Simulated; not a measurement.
# The band structure of AlNi₃ by spin

AlNi₃, cubic, space group Pm3̄m (No. 221), with a = 3.523 Å. A PBE calculation by the program (a plane-wave cutoff of 1400 eV and 10 × 10 × 10 k-points). The cell of 4 atoms carries a moment of 0.73 μB. Zero is the Fermi level, the same for both spins.

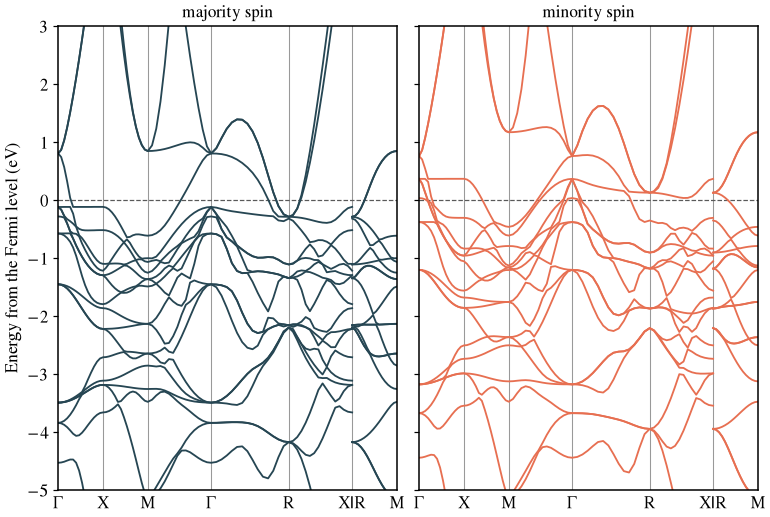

Three majority bands cross the Fermi level. Five minority bands cross the Fermi level. The bands are those of this one magnetic state; whether another order of the moments lies lower isn't tested here.

Measured cost: 52 s on 2 threads of AMD EPYC 9R45 (Zen 5), shared host (SCF, bands and DOS, PBE, spin-polarised, AlNi3, 4 atoms, k-mesh 10×10×10, cutoff 1400 eV, dense mesh 18×18×18).
